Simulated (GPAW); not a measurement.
# MgB2: optical spectrum from first principles

Aim: the dielectric function of MgB2, and the optical constants that follow from it.

Calculated with GPAW 26.7.0; DFT, PBE, plane-wave PAW (GPAW data sets), scalar-relativistic, RPA, optical limit.

### 1. The starting structure

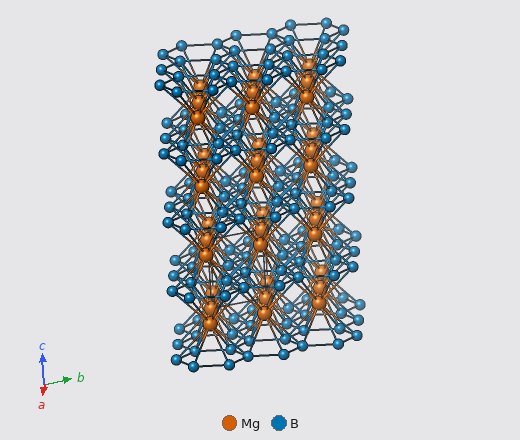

The cell as given, slightly off an axis (magnesium orange, boron blue). 2×2×3 cells are drawn. Some periodic images of atoms are drawn too.

### 2. Ground state

First the ground state: is it a metal or has it a gap?

This step: DFT, PBE, plane-wave PAW (GPAW data sets), scalar-relativistic, ground state (GPAW 26.7.0).

The input, gs.py:

```python
from ase import Atoms
from ase.dft.bandgap import bandgap
from gpaw import GPAW, PW, FermiDirac

atoms = Atoms(['Mg', 'B', 'B'],
              cell=[[3.085000000000, 0.000000000000, 0.000000000000],
                    [-1.542500000000, 2.671688370700, 0.000000000000],
                    [0.000000000000, 0.000000000000, 3.523000000000]],
              scaled_positions=[[0.000000000000, 0.000000000000, 0.000000000000],
                                [0.666666666700, 0.333333333300, 0.500000000000],
                                [0.333333333300, 0.666666666700, 0.500000000000]],
              pbc=[True, True, True])
atoms.calc = GPAW(mode=PW(500), xc='PBE', kpts={'size': (9, 9, 6), 'gamma': True},
                  occupations=FermiDirac(0.05), maxiter=150, txt='gs.txt')
print('energy (eV)', atoms.get_potential_energy())
print('Fermi level (eV)', atoms.calc.get_fermi_level())
print('valence electrons', atoms.calc.get_number_of_electrons())
print('gap (eV)', bandgap(atoms.calc, output=None)[0])
print('direct gap (eV)', bandgap(atoms.calc, direct=True, output=None)[0])
atoms.calc.write('gs.gpw')
```

On the command line:

```console
> OMP_NUM_THREADS=1 python gs.py
```

Numbers of over 12 decimals in the logs are rounded to 6 here.

Log:

```text
__  _  _
 | _ |_)|_||  |
 |__||  | ||/\| - 26.7.0

Versions:
  Python: 3.12.14
  ASE:    3.29.0
  Numpy:  2.5.5
  Scipy:  1.18.1
  Libxc:  7.0.0

Input parameters:
  mode=PW(ecut=500.0),
  kpts=MonkhorstPack(size=(9, 9, 6), gamma=True),
  maxiter=150,
  occupations=Occupations(name='fermi-dirac', width=0.05, fixmagmom=False),
  xc=XC(name='PBE')

Diagonalizing LCAO Hamiltonian
Converting LCAO to pw mode

         B  B

       Mg

Atoms  # Å, Bohr magnetons
|   | symbol |         x |        y |        z |    initial magnetic moments |
| 0 |     Mg |  0.000000 | 0.000000 | 0.000000 | ( 0.0000,  0.0000,  0.0000) |
| 1 |      B |  1.542500 | 0.890563 | 1.761500 | ( 0.0000,  0.0000,  0.0000) |
| 2 |      B | -0.000000 | 1.781126 | 1.761500 | ( 0.0000,  0.0000,  0.0000) |

Unit cell  # Å
| periodic |         x |        y |        z |  lengths |     angles |
|      yes |  3.085000 | 0.000000 | 0.000000 | 3.085000 |  90.000000 |
|      yes | -1.542500 | 2.671688 | 0.000000 | 3.085000 |  90.000000 |
|      yes |  0.000000 | 0.000000 | 3.523000 | 3.523000 | 120.000000 |

Number of symmetries: 24
Symmetry operations  # r_c * U_cc + t_c -> r_c
|    | kind |            matrix            |
|  0 |  σ   |  1, 1, 0,  0,-1, 0,  0, 0, 1 |
|  1 |  C2  |  1, 1, 0,  0,-1, 0,  0, 0,-1 |
|  2 |  C6  |  1, 1, 0, -1, 0, 0,  0, 0, 1 |
|  3 |  S6  |  1, 1, 0, -1, 0, 0,  0, 0,-1 |
|  4 |  E   |  1, 0, 0,  0, 1, 0,  0, 0, 1 |
|  5 |  σ   |  1, 0, 0,  0, 1, 0,  0, 0,-1 |
|  6 |  σ   |  1, 0, 0, -1,-1, 0,  0, 0, 1 |
|  7 |  C2  |  1, 0, 0, -1,-1, 0,  0, 0,-1 |
|  8 |  σ   |  0, 1, 0,  1, 0, 0,  0, 0, 1 |
|  9 |  C2  |  0, 1, 0,  1, 0, 0,  0, 0,-1 |
| 10 |  C3  |  0, 1, 0, -1,-1, 0,  0, 0, 1 |
| 11 |  S3  |  0, 1, 0, -1,-1, 0,  0, 0,-1 |
| 12 |  C6  |  0,-1, 0,  1, 1, 0,  0, 0, 1 |
| 13 |  S6  |  0,-1, 0,  1, 1, 0,  0, 0,-1 |
| 14 |  σ   |  0,-1, 0, -1, 0, 0,  0, 0, 1 |
| 15 |  C2  |  0,-1, 0, -1, 0, 0,  0, 0,-1 |
| 16 |  σ   | -1, 0, 0,  1, 1, 0,  0, 0, 1 |
| 17 |  C2  | -1, 0, 0,  1, 1, 0,  0, 0,-1 |
| 18 |  C2  | -1, 0, 0,  0,-1, 0,  0, 0, 1 |
| 19 |  i   | -1, 0, 0,  0,-1, 0,  0, 0,-1 |
| 20 |  C3  | -1,-1, 0,  1, 0, 0,  0, 0, 1 |
| 21 |  S3  | -1,-1, 0,  1, 0, 0,  0, 0,-1 |
| 22 |  σ   | -1,-1, 0,  0, 1, 0,  0, 0, 1 |
| 23 |  C2  | -1,-1, 0,  0, 1, 0,  0, 0,-1 |

BZ-sampling:
  Number of BZ points: 486
  Number of IBZ points: 48

  Monkhorst-Pack size: [9, 9, 6]
  Monkhorst-Pack shift: [0.0, 0.0, 0.083333]

K-points  # in reciprocal-cell coordinates
|     |                                coordinates |     weight |
|   0 | (  0.00000000,   0.00000000,   0.00000000) | 0.00205761 |
|   1 | (  0.00000000,   0.00000000,   0.16666667) | 0.00411523 |
|   2 | (  0.00000000,   0.00000000,   0.33333333) | 0.00411523 |
|   3 | (  0.00000000,   0.00000000,   0.50000000) | 0.00205761 |
|   4 | (  0.11111111,   0.00000000,   0.00000000) | 0.01234568 |
|   5 | (  0.11111111,   0.00000000,   0.16666667) | 0.02469136 |
|   6 | (  0.11111111,   0.00000000,   0.33333333) | 0.02469136 |
|   7 | (  0.11111111,   0.00000000,   0.50000000) | 0.01234568 |
|   8 | (  0.22222222,  -0.11111111,   0.00000000) | 0.01234568 |
|   9 | (  0.22222222,  -0.11111111,   0.16666667) | 0.02469136 |
| ... |                                            |            |
|  47 | (  0.44444444,   0.44444444,   0.50000000) | 0.01234568 |

Plane wave coefficients: 763
Cutoff: 500.0 eV

Spin-components: 1 (collinear spins)
Bands:           14
Projectors:      15
Spin-degeneracy: 2
Datatype:        complex128

Parallelization:
  kpt:    1
  domain: 1
  band:   1

Density:
  Valence electrons: 16.0
  Components: 1
  Grid points: [16 16 20]
  Charge: 0.0  # |e|

Potential:
  Grid points: [16 16 20]

species:
  Mg:
    name:    Magnesium
    id:
    Z:       12.0
    valence: 10
    core:    2
    charge:  0.0  # [|e|]
    compensation charges:
      type: gauss
      rc: 0.33  # [Å]
      lmax: 2
    cutoffs:
      filter: 1.86  # [Å]
      core: 0.54  # [Å]
    projectors
    | kind |    occ | energy [eV] | rcut [Å] |
    |   2s |  2.000 |     -79.840 |    1.090 |
    |   3s |  2.000 |      -4.705 |    1.090 |
    |   2p |  6.000 |     -46.613 |    1.085 |
    |   3p |  0.000 |      -1.330 |    1.085 |
    |    d |        |       0.000 |    1.037 |

    Using partial waves for Mg as LCAO basis

  B:
    name:    Boron
    id:
    Z:       5.0
    valence: 3
    core:    2
    charge:  0.0  # [|e|]
    compensation charges:
      type: gauss
      rc: 0.20  # [Å]
      lmax: 2
    cutoffs:
      filter: 1.14  # [Å]
      core: 1.38  # [Å]
    projectors
    | kind |    occ | energy [eV] | rcut [Å] |
    |   2s |  2.000 |      -9.443 |    0.635 |
    |   2p |  1.000 |      -3.606 |    0.635 |
    |    s |        |      17.768 |    0.635 |
    |    p |        |      23.605 |    0.635 |
    |    d |        |       0.000 |    0.635 |

    Using partial waves for B as LCAO basis

Reference energy: -6788.624023  # eV

eigensolver:
  PPCG
  Converge bands: occupied
  niter=2

density mixing:
  MSR1-Mixer
  Pratt-step length: 0.05
  Maximum mixing coefficient: 0.75
  Old densities: 10
  SVD Regularization: 0.005
  Good broyden scale: 1.0
  Trust region scale: 1.0
  Backstep threshold: 4.0
  History deletion threshold: 6.0
  Fourier metric: weight=20.0, sigma=0.015

occupation numbers:
  Fermi-Dirac:
    width: 0.0500  # eV

poisson solver:
  ecut: 4000.0  # eV

xc functional:
  name: PBE with 2 nearest neighbor stencil

convergence criteria:
- Maximum [total energy] change in last 3 cyles: 0.0005 eV / valence electron
- Maximum integral of absolute [dens]ity change: 0.0001 electrons / valence electron
- Maximum integral of absolute [eigenst]ate change: 4e-08 eV^2 / valence electron
maximum number of iterations: 150

SCF iterations
|iter     |      energy | eigst |  dens |
|iter:   1||  -16.848988 | +0.10 |       |
|iter:   2||  -16.577110 | -1.99 | -0.95 |
|iter:   3||  -15.401288 | -0.83 | -0.98 |
|iter:   4||  -15.394494 | -2.97 | -1.75 |
|iter:   5||  -15.396089c| -3.57 | -2.07 |
|iter:   6||  -15.395988c| -4.63 | -2.91 |
|iter:   7||  -15.395998c| -5.73 | -3.49 |
|iter:   8||  -15.395995c| -7.43c| -4.24c|

Converged in 8 steps
SCF loop duration: 6.119 s (0.765 s/step)
Energy contributions relative to reference atoms: (reference = -6788.624023)

Energy contributions:
  Kinetic:          10.336507
  Coulomb:          -6.413152
  Zero:             -0.034405
  External:          0.000000
  Xc:              -19.281082
  Entropy:          -0.007727
  Spinorbit:         0.000000
  ----------------------------
  Free energy:     -15.399859
  Extrapolated:    -15.395995

dipole moment: (-2.214938, -3.836385, -5.058817)  # |e|*Ang

Fermi level: 7.125
Eigenvalues  # (at kpt = [0.000, 0.000, 0.000])
| band index |      eig [eV] | occ [0-2] |
|          0 |       -68.066 |     2.000 |
|          1 |       -34.837 |     2.000 |
|          2 |       -34.837 |     2.000 |
|          3 |       -34.824 |     2.000 |
|          4 |        -5.207 |     2.000 |
|          5 |         4.271 |     2.000 |
|          6 |         7.547 |     0.000 |
|          7 |         7.547 |     0.000 |
|          8 |         8.876 |     0.000 |
|          9 |        13.492 |     0.000 |
|         10 |        13.492 |     0.000 |
|         11 |        15.280 |     0.000 |
|         12 |        17.126 |     0.000 |
|         13 |        19.889 |     0.000 |

No gap
No difference between direct/indirect transitions

--- standard output ---
energy (eV) -15.395995
Fermi level (eV) 7.125193
valence electrons 16.0
gap (eV) 0.0
direct gap (eV) 0.0
```

The job ended after 8.1 s (1 thread of Arm Neoverse V1, shared host; peak memory 0.14 GiB).

This step gave:

| Item | Value |
| --- | --- |
| energy | -15.40 eV |
| Fermi energy | 7.125 eV |
| electrons | 16 |

There are states at the Fermi level within the smearing, so the occupations stay smeared and the carriers get a Drude term.

### 3. Bands for the response

The response needs many more empty bands than the density does.

This step: DFT, PBE, plane-wave PAW (GPAW data sets), scalar-relativistic, bands at fixed density (GPAW 26.7.0).

The input, nscf.py:

```python
from ase.dft.bandgap import bandgap
from gpaw import GPAW, FermiDirac

calc = GPAW('gs.gpw').fixed_density(kpts={'size': (18, 18, 12), 'gamma': True}, nbands=30, convergence={'bands': 24},
                                    occupations=FermiDirac(0.05), txt='nscf.txt')
print('gap (eV)', bandgap(calc, output=None)[0])
print('direct gap (eV)', bandgap(calc, direct=True, output=None)[0])
print('top band over the Fermi level (eV)', min(calc.get_eigenvalues(kpt=k)[23] for k in range(len(calc.get_ibz_k_points()))) - calc.get_fermi_level())
calc.write('full.gpw', mode='all')
```

On the command line:

```console
> OMP_NUM_THREADS=1 python nscf.py
```

Log:

```text
Diagonalizing LCAO Hamiltonian
Converting LCAO to pw mode
convergence criteria:
- Maximum integral of absolute [eigenst]ate change: 4e-08 eV^2 / valence electron
maximum number of iterations: 150

SCF iterations
|iter     |      energy | eigst |  dens |
|iter:   1||             | +2.64 |       |
|iter:   2||             | +1.05 |       |
|iter:   3||             | -0.29 |       |
|iter:   4||             | -2.39 |       |
|iter:   5||             | -3.68 |       |
|iter:   6||             | -5.75 |       |
|iter:   7||             | -6.95 |       |
|iter:   8||             | -7.66c|       |
SCF steps: 8
  __  _  _
 | _ |_)|_||  |
 |__||  | ||/\| - 26.7.0

Versions:
  Python: 3.12.14
  ASE:    3.29.0
  Numpy:  2.5.5
  Scipy:  1.18.1
  Libxc:  7.0.0

Input parameters:
  mode=PW(ecut=500.0),
  convergence={'bands': 24},
  gpts=array([16, 16, 20]),
  kpts=MonkhorstPack(size=(18, 18, 12), gamma=True),
  maxiter=150,
  nbands=30,
  occupations=Occupations(name='fermi-dirac', width=0.05, fixmagmom=False),
  parallel={},
  xc=XC(name='PBE')

--- standard output ---
gap (eV) 0.0
direct gap (eV) 0.0
top band over the Fermi level (eV) 23.060384
```

It took 67 s on 1 thread; peak memory 0.27 GiB.

### 4. Dielectric function, RPA

Transitions between filled and empty bands, summed over the zone, give the optical response, so mesh, band count and broadening shape it.

The induced potential is part of this response.

This step: DFT, PBE, plane-wave PAW (GPAW data sets), scalar-relativistic, RPA, optical limit (GPAW 26.7.0).

The input, df.py:

```python
from gpaw.response.df import DielectricFunction

df = DielectricFunction('full.gpw', frequencies={'type': 'nonlinear', 'domega0': 0.03, 'omega2': 8},
                        ecut=50,
                        eta=0.15,
                        nbands=24,
                        rate=0.05,
                        txt='df.txt')
for direction in ['x', 'z']:
    df.get_dielectric_function(xc='RPA', direction=direction, filename=f'df_{direction}.csv')
```

On the command line:

```console
> OMP_NUM_THREADS=1 python df.py
```

Log:

```text
Using integrator: PointIntegrator
NonLinearFrequencyDescriptor(from 0.000 to 107.836 eV, 547 points)
Nonperiodic BCs:  [False False False]
Using integrator: PointIntegrator
NonLinearFrequencyDescriptor(from 0.000 to 107.836 eV, 547 points)
Nonperiodic BCs:  [False False False]
Using integrator: PointIntegrator

Calculating chi0 body with:
    Ground state adapter containing:
    Number of spins: 1
    Number of kpoints: 3888
    Number of irreducible kpoints: 259
    Number of completely occupied states: 6
    Number of partially occupied states: 9

    Linear response parametrization:
    q_c: [0.0, 0.0, 0.0]
    Number of frequency points: 547
    Planewave cutoff: 50.0
    Number of bands: 24
    Number of planewaves: 23
    Broadening (eta): 0.15

Integrating chi0 body.

Symmetries of q_c:
    Direct symmetries (Uq -> q): 24
    Indirect symmetries (TUq -> q): 0
In total 24 allowed symmetries.

259 groups of equivalent kpoints. 93.338477% reduction.

Integral kind: spectral function

Calculating chi0 optical extensions with:
    Ground state adapter containing:
    Number of spins: 1
    Number of kpoints: 3888
    Number of irreducible kpoints: 259
    Number of completely occupied states: 6
    Number of partially occupied states: 9

    Linear response parametrization:
    Number of frequency points: 547
    Planewave cutoff: 50.0
    Number of bands: 24
    Number of planewaves: 23
    Broadening (eta): 0.15
Integrating chi0 head and wings.

Symmetries of q_c:
    Direct symmetries (Uq -> q): 24
    Indirect symmetries (TUq -> q): 0
In total 24 allowed symmetries.

259 groups of equivalent kpoints. 93.338477% reduction.

Integral kind: spectral function wings

Calculating drude chi0 with:
    Number of frequency points:547
    Plasma frequency decay rate: 0.05 eV

    Ground state adapter containing:
    Number of spins: 1
    Number of kpoints: 3888
    Number of irreducible kpoints: 259
    Number of completely occupied states: 6
    Number of partially occupied states: 9

Symmetries of q_c:
    Direct symmetries (Uq -> q): 24
    Indirect symmetries (TUq -> q): 0
In total 24 allowed symmetries.

259 groups of equivalent kpoints. 93.338477% reduction.

Integral kind: intraband
Plasma frequency:
[[7.15+0.j 0.  +0.j 0.  +0.j]
 [0.  +0.j 7.15+0.j 0.  +0.j]
 [0.  +0.j 0.  +0.j 6.88-0.j]]
```

Elapsed: 15 s, on 1 thread; peak memory 0.22 GiB.

Some rows of df_x.csv (energy; Re and Im without local fields; Re and Im with them):

```text
0.000000, 20496.967243, 0.000000, 20496.092546, 0.000000
0.460735, -225.400441, 65.106228, -225.410836, 64.698696
0.943989, -47.398809, 9.703592, -47.584228, 9.645342
1.451455, -16.017843, 6.815318, -16.265437, 6.733403
1.984998, -2.176319, 5.502911, -2.541646, 5.333199
2.546682, -4.869185, 7.572732, -4.969053, 7.356815
3.138794, -2.809294, 4.035726, -2.900386, 3.893529
3.763875, -0.157099, 2.950224, -0.254411, 2.800059
4.424758, 2.986336, 2.274152, 2.767812, 2.082032
5.124608, 5.166423, 3.977794, 4.952388, 3.509978
5.866977, 5.174387, 4.112590, 5.109027, 3.855630
6.655862, 7.323165, 11.103516, 7.482133, 10.424141
7.495775, -2.406294, 12.708254, -1.824896, 12.495393
8.391833, -2.838942, 6.067162, -2.538764, 6.051012
9.349861, -3.245353, 3.228629, -3.122436, 3.277908
10.376517, -2.359425, 2.761058, -2.276853, 2.862448
11.479449, -2.183600, 1.661028, -2.139677, 1.692503
12.667487, -1.224544, 1.293421, -1.182052, 1.322151
13.950874, -1.061039, 0.814150, -1.024881, 0.841751
```

The Im ε has structure finer than the step of the table below, so its rows give means over 1 eV, whole bins alone (the curve runs from 0.305 to 14.0 eV). Peaks (eV: height): E ∥ x 2.2: 10.4, 7.4: 12.7; E ∥ z 4.6: 18.7, 5.7: 19.1, 8.1: 4.99.

Sum at mesh points, not converged in k. Table of Im ε by photon energy; means over each step:

| photon energy (eV) | E ∥ x | E ∥ z |
| --- | --- | --- |
| 1 | 14.5 | 8.41 |
| 2 | 6.92 | 0.805 |
| 3 | 4.79 | 0.586 |
| 4 | 2.16 | 3.62 |
| 5 | 3.14 | 9.18 |
| 6 | 4.80 | 10.6 |
| 7 | 11.8 | 2.77 |
| 8 | 8.02 | 3.73 |
| 9 | 4.81 | 2.14 |
| 10 | 2.89 | 1.81 |
| 11 | 2.39 | 2.62 |
| 12 | 1.41 | 1.97 |
| 13 | 1.30 | 1.65 |

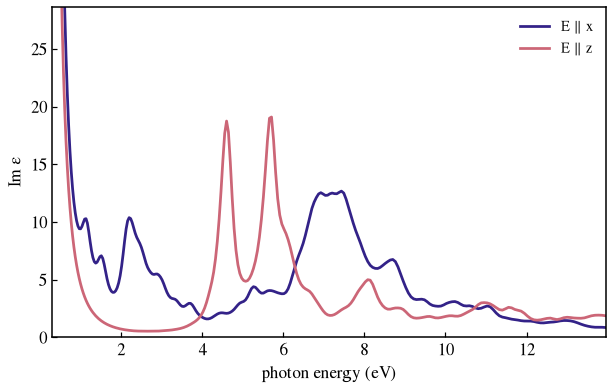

Im ε, plotted against photon energy. Below 1 eV the curve runs off the scale.

Values under 1 per cm are given as 1; sum at mesh points, not converged in k. Table of absorption coefficient by photon energy:

```
photon energy (eV)  E ∥ x (1/cm)  E ∥ z (1/cm)
              1.01         6.5e5         6.5e5
              1.99         4.1e5         4.9e5
              3.02         6.6e5         57034
              3.98         3.3e5         1.3e5
              4.98         3.5e5         7.3e5
              6.02         4.5e5         1.7e6
              6.99         1.6e6         1.2e6
              8.03         2.0e6         1.3e6
              9.02         2.1e6         1.3e6
             10.03         1.7e6         9.3e5
             11.03         1.9e6         1.4e6
             12.02         1.7e6         1.5e6
             13.00         1.7e6         1.3e6
```

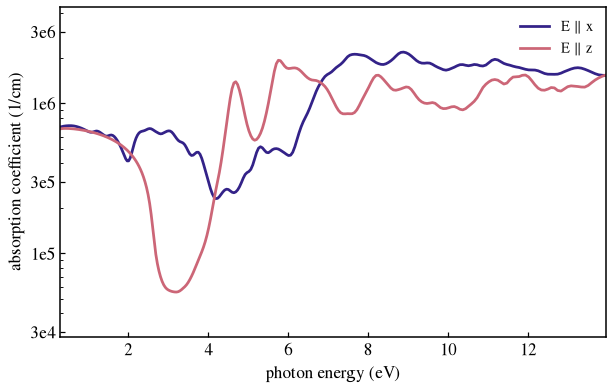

Absorption coefficient against photon energy.

The Im ε, E ∥ x has structure finer than the step of the table below, so its rows give means over 1 eV, whole bins alone (the curve runs from 0.305 to 14.0 eV). Peaks (eV: height): without local fields 2.2: 10.7, 7.4: 12.9; with local fields 2.2: 10.4, 7.4: 12.7.

Sum at mesh points, not converged in k. Table of Im ε, E ∥ x by photon energy; means over each step:

| photon energy (eV) | without local fields | with local fields |
| --- | --- | --- |
| 1 | 14.6 | 14.5 |
| 2 | 7.10 | 6.92 |
| 3 | 4.97 | 4.79 |
| 4 | 2.30 | 2.16 |
| 5 | 3.47 | 3.14 |
| 6 | 5.17 | 4.80 |
| 7 | 12.2 | 11.8 |
| 8 | 8.03 | 8.02 |
| 9 | 4.71 | 4.81 |
| 10 | 2.81 | 2.89 |
| 11 | 2.33 | 2.39 |
| 12 | 1.37 | 1.41 |
| 13 | 1.27 | 1.30 |

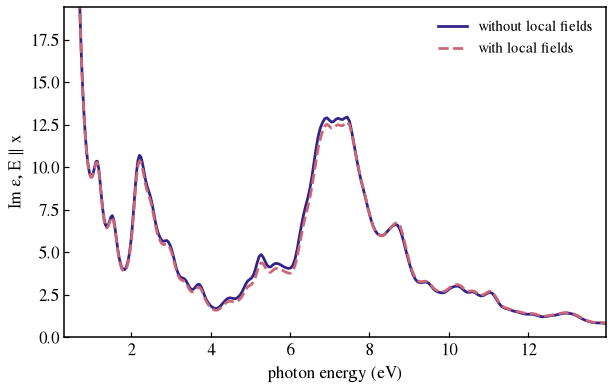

Im ε, E ∥ x, plotted against photon energy. Below 1 eV the curve runs off the scale.

The loss function −Im 1/ε at q → 0 has structure finer than the step of the table below, so its rows give means over 1 eV, whole bins alone (the curve runs from 0.305 to 14.0 eV). Peaks (eV: height): E ∥ x 2.0: 0.153, 3.9: 0.506, 12.8: 0.429; E ∥ z 2.6: 1.86, 7.3: 0.447, 9.8: 0.597, 12.8: 0.639.

Sum at mesh points, not converged in k. The loss function −Im 1/ε at q → 0 by energy loss; means over each step:

| energy loss (eV) | E ∥ x | E ∥ z |
| --- | --- | --- |
| 1 | 0.00768 | 0.00306 |
| 2 | 0.0803 | 0.0613 |
| 3 | 0.167 | 0.407 |
| 4 | 0.331 | 0.0300 |
| 5 | 0.114 | 0.100 |
| 6 | 0.0811 | 0.0769 |
| 7 | 0.0730 | 0.256 |
| 8 | 0.108 | 0.253 |
| 9 | 0.129 | 0.392 |
| 10 | 0.212 | 0.542 |
| 11 | 0.222 | 0.372 |
| 12 | 0.299 | 0.474 |
| 13 | 0.388 | 0.596 |

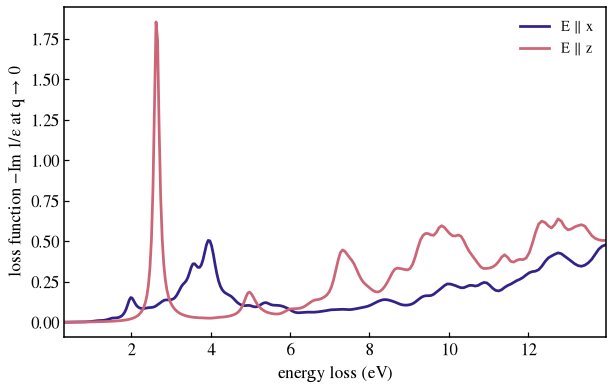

Loss function −Im 1/ε at q → 0 against energy loss.

The reflectivity at normal incidence has structure finer than the step of the table below, so its rows give means over 1 eV, whole bins alone (the curve runs from 0.305 to 14.0 eV). Peaks (eV: height): E ∥ x 2.6: 56.0, 9.1: 59.7, 11.3: 56.4, 13.5: 53.5; E ∥ z 4.7: 51.7, 6.3: 59.8, 8.3: 44.7, 12.0: 34.7.

Sum at mesh points, not converged in k. Table of reflectivity at normal incidence by photon energy; means over each step:

```csv
photon energy (eV),E ∥ x (%),E ∥ z (%)
1,92.1,96.5
2,61.2,87.8
3,47.8,11.9
4,16.6,26.1
5,17.8,36.2
6,24.7,55.0
7,41.5,45.5
8,50.2,31.7
9,54.0,34.6
10,47.7,18.9
11,49.8,22.4
12,51.6,29.2
13,46.2,21.8
```

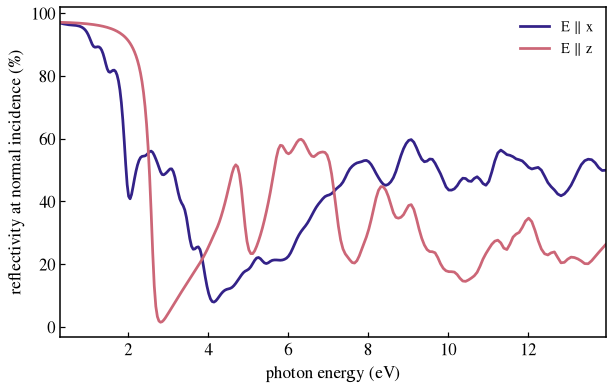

Reflectivity at normal incidence, plotted against photon energy.

Optical constants at common wavelengths, from n + ik = √ε:

```csv
wavelength (nm),n x,k x,R (%) x,1/α x,n z,k z,R (%) z,1/α z
800,0.88,3.902,81.2,16 nm,0.18,3.717,95.2,17 nm
633,1.15,2.133,50.0,24 nm,0.15,2.492,92.0,20 nm
532,1.70,2.743,54.1,15 nm,0.18,1.510,80.1,28 nm
405,1.09,2.105,50.4,15 nm,1.57,0.182,5.4,178 nm
365,0.99,1.567,38.3,19 nm,2.06,0.172,12.3,169 nm
308,1.17,0.724,10.6,34 nm,3.01,0.365,25.7,67 nm
248,2.23,0.686,18.2,29 nm,1.83,1.380,26.3,14 nm
```

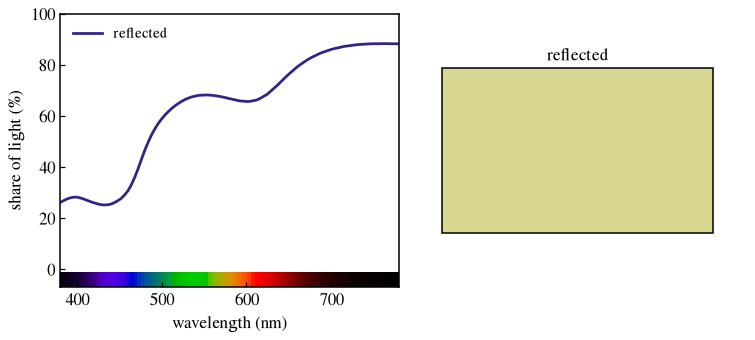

Light reflected across the visible range, with the colour that it makes of daylight (sRGB).

A polished face would reflect 65 % of daylight and look yellow-green (CIE x = 0.363, y = 0.410 under D65).

### 5. Summary of results

At this level (PBE, RPA) MgB2 is a metal. The mesh is too coarse to trust the carriers' weight, the reflectivity or the colour to better than tens of per cent. A polished face would reflect 65 % of daylight and look yellow-green (CIE x = 0.363, y = 0.410 under D65). The carriers' damping of 0.05 eV is typed, not computed; it shapes the response at the lowest energies. GPAW's carrier term has the form −ωp²/(ω + i·rate)², which damps like twice the rate and fails at low energy, so the curves leave the lowest energies out. The sum runs over mesh points 0.15 Å⁻¹ apart with no interpolation, so peaks are partly noise of the mesh, and the Drude plasma energy, a sum over the Fermi surface, isn't converged.

[Machine, clock and banner lines and Python warnings are left out of the logs.]

[Logs are printed without paths, hosts, clocks, repeated set-up lines and the standing remarks that a program may print on its own settings, such as how far it seeks lower states.]

[Hosts, paths, dates, database ids (printed as entryN), source tags and the programs' standing remarks are cut or masked in the printed files.]
